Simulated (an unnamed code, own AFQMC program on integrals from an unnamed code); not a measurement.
# LiC− (triplet): quantum Monte Carlo beside coupled cluster at distance C1–Li2 = 3.249 Å, aug-cc-pVDZ, part 2 of 2

unnamed code, Gaussian basis, and an in-house AFQMC program on its integrals; all values are calculated; aug-cc-pVDZ, frozen cores. Earlier steps stand in the parts before.

## Step 12: CCSDT(Q) on UHF

File in.yaml:

```yaml
crystal:
  periodic: [false, false, false]
  atoms:
    - {symbol: C, position_ang: [0.000000, 0.000000, 0.000000]}
    - {symbol: Li, position_ang: [0.000000, 0.000000, 3.249000]}
basis:
  gaussian: {orbitals: aug-cc-pVDZ}
total_charge: -1
magnetization: {spin_polarized: true, initial_magnetization: 2}
correlation: {method: ccsdt_q, electrons: outside_noble_gas}
```

On the command line:

```console
> dft run in.yaml --threads 1 --pin off --events-out ev --progress --plain --max-ram 1382MiB
```

Standard output, shortened:

```text
Functional definition: HF
  name "HF"
  cite "Fock, Z. Phys. 61, 126 (1930) doi:10.1007/BF01340294"
  parent pbe
[...]
739 factors; integrals over basis functions are off by at most 1.9e-7 eV
[...]
mean field -1229.13855805 eV, -45.1700088683 hartree, gradient 2.6e-6 eV, S^2 2.983318; 24 other end points of the search recorded, 0 dependent functions left out
determinant -1229.13855805 eV, -45.1700088683 hartree, with singles and doubles -1231.87467609 eV, -45.2705593515 hartree
determinant -1228.28632213 eV, -45.1386897760 hartree, with singles and doubles -1231.11826514 eV, -45.2427617618 hartree
determinant -1228.14912899 eV, -45.1336480211 hartree, with singles and doubles -1230.96160696 eV, -45.2370046801 hartree
determinant -1227.67529560 eV, -45.1162349650 hartree, with singles and doubles -1230.46224966 eV, -45.2186536377 hartree
[...]
determinant -1227.67529560 eV, -45.1162349650 hartree, with singles and doubles -1230.46127236 eV, -45.2186177225 hartree
determinant -1227.64033382 eV, -45.1149501434 hartree, with singles and doubles -1230.59017591 eV, -45.2233548406 hartree
determinant -1227.61421730 eV, -45.1139903789 hartree, with singles and doubles -1230.42227751 eV, -45.2171846882 hartree
determinant -1227.78042233 eV, -45.1200983013 hartree, with singles and doubles -1231.25871872 eV, -45.2479233360 hartree
2 core orbitals not correlated: weight in the atoms' cores, before any rotation towards them, 1.000 or more for the frozen orbitals, at most 0.000 for the correlated occupied ones
reference -1229.13855805 eV, -45.1700088683 hartree; 4, 2 occupied and 40, 42 virtual orbitals, 739 factors
second order -2.20863021 eV of doubles, -0.00000000 eV of singles
cycle   1  -2.58958951 eV  change   -3.8e-1 eV  update   6.5e-2
[...]
cycle  14  -2.87622172 eV  change    6.3e-8 eV  update   4.3e-7
perturbative correction -0.00958910 eV, -0.0003523930 hartree
Total energy: -1232.02436887 eV, -45.2760604599 hartree
```

Wall time 1.9 min (1 thread of Arm Neoverse N1, shared host); peak memory 0.27 GiB.

From the report: ⟨S²⟩ of the determinant 2.983 (pure triplet: 2.00); correlation -2.8858 eV; T1 0.040; largest double amplitude 0.09. The determinant is far from a pure spin state, so its energy mixes those of several spin states (harmless only where they are near-degenerate, as at dissociation).

## Step 13: Phaseless AFQMC, single-determinant trial on UHF

It reads the integrals that the CCSD(T) run on this determinant wrote.

On the command line:

```console
> afqmc ham --method phaseless --trial hf --walkers 120 --populations 1 --least-time 40 --time-step 0.005 --steps-per-block 20 --equilibration-blocks 160 --max-blocks 600 --target-error 0.00174 --factor-cut 1e-05 --start spin_pure --seed 2699 --taylor-order 6
```

Standard output:

```text
orbitals 44  electrons 4 2  factors 309 of 438
reference energy -45.17000874 Eh
CCSD correlation -0.10104111 Eh in 20 cycles, weight of the determinant in the CISD state 0.9219
energy of the start -45.171057 Eh
 block  time / (1/Eh)  mean weight  energy / Eh
     1     0.100  1.0006  -45.187846
     2     0.200  1.0014  -45.203341
     3     0.300  1.0002  -45.217188
     4     0.400  1.0002  -45.230770
     5     0.500  1.0010  -45.239780
     6     0.600  0.9994  -45.251703
     7     0.700  1.0010  -45.251931
     8     0.800  0.9999  -45.251033
     9     0.900  1.0006  -45.253333
    10     1.000  0.9998  -45.251172
    15     1.500  1.0005  -45.253477
    29     2.900  0.9990  -45.267541
    43     4.300  1.0011  -45.278264
    57     5.700  0.9992  -45.299996
    71     7.100  1.0014  -45.278796
    85     8.500  1.0003  -45.305323
    99     9.900  1.0001  -45.295926
   113    11.300  0.9993  -45.286166
   127    12.700  1.0017  -45.282440
   141    14.100  0.9995  -45.255181
   155    15.500  0.9993  -45.267047
   169    16.900  0.9998  -45.265749
   183    18.300  0.9993  -45.279191
   197    19.700  0.9996  -45.284639
   211    21.100  0.9997  -45.272001
   225    22.500  1.0005  -45.272195
   239    23.900  1.0004  -45.275039
   253    25.300  0.9993  -45.273151
   267    26.700  0.9999  -45.265222
   281    28.100  1.0009  -45.273292
   295    29.500  1.0007  -45.265414
   309    30.900  1.0006  -45.281053
   323    32.300  1.0001  -45.264095
   337    33.700  0.9998  -45.274076
   351    35.100  1.0005  -45.267935
   365    36.500  1.0003  -45.268297
   379    37.900  1.0002  -45.257064
   393    39.300  1.0009  -45.269944
   407    40.700  1.0011  -45.267493
   421    42.100  1.0003  -45.272647
   435    43.500  0.9994  -45.281724
   449    44.900  0.9986  -45.272853
   463    46.300  1.0007  -45.298990
   477    47.700  1.0008  -45.274463
   491    49.100  0.9996  -45.275877
   505    50.500  1.0018  -45.265174
   519    51.900  1.0007  -45.308401
   533    53.300  0.9997  -45.273396
   547    54.700  1.0002  -45.278205
blocks merged  error / Eh  count
     1  0.000594  400
     2  0.000795  200
     4  0.001047  100
     8  0.001316  50
    16  0.001614  25
    32  0.001552  12
energy -45.274045 +/- 0.001614 Eh
```

Energy -1231.9695 ± 0.0439 eV. Caveats: constraint bias not in the error.

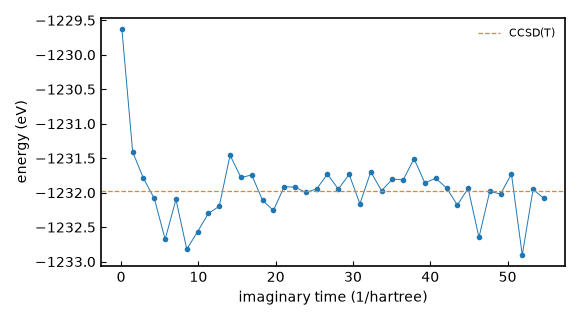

Block energies along the walk.

## Step 14: AFQMC on the ladder

On the ROHF determinant, counted from CCSDT(Q) (a yardstick, not exact):

```csv
level,energy (eV),from CCSDT(Q) (meV),statistical error (meV)
HF,-1227.6570,+4377.0,
MP2,-1230.1576,+1876.4,
CCSD,-1231.8219,+212.1,
CCSD(T),-1231.9532,+80.8,
CCSDT(Q),-1232.0340,0.0,
"Phaseless AFQMC, CISD trial, step 0.005, 60 walkers",-1231.9169,+117.1,26.4
```

On the UHF determinant, counted from CCSDT(Q) (a yardstick, not exact):

```csv
level,energy (eV),from CCSDT(Q) (meV),statistical error (meV)
HF,-1229.1386,+2885.8,
MP2,-1231.3472,+677.2,
CCSD,-1231.8880,+136.4,
CCSD(T),-1231.9818,+42.6,
CCSDT(Q),-1232.0244,0.0,
"Phaseless AFQMC, single-determinant trial, step 0.005, 120 walkers",-1231.9695,+54.8,43.9
```

The functionals' totals stand on their own zeros and serve differences with other points: PBE -1233.946 eV; r2SCAN -1235.371 eV; PBE0 -1234.165 eV; B3LYP -1236.249 eV; wB97M-V -1235.249 eV; B2PLYP -1234.447 eV.

## Step 15: Outcome

This closing draws on all 2 parts.

```
                                                      quantity              value
                                 CCSD(T) on ROHF from CCSDT(Q)          +80.8 meV
             Phaseless AFQMC, CISD trial on ROHF from CCSDT(Q)  +117.1 ± 26.4 meV
                                  CCSD(T) on UHF from CCSDT(Q)          +42.6 meV
Phaseless AFQMC, single-determinant trial on UHF from CCSDT(Q)   +54.8 ± 43.9 meV
```

On ROHF the phaseless walk with the CISD trial lies +117.1 meV from CCSDT(Q), 4 times its error bar. Error bars are statistical and leave out the constraint, the time step and what remains of the start.
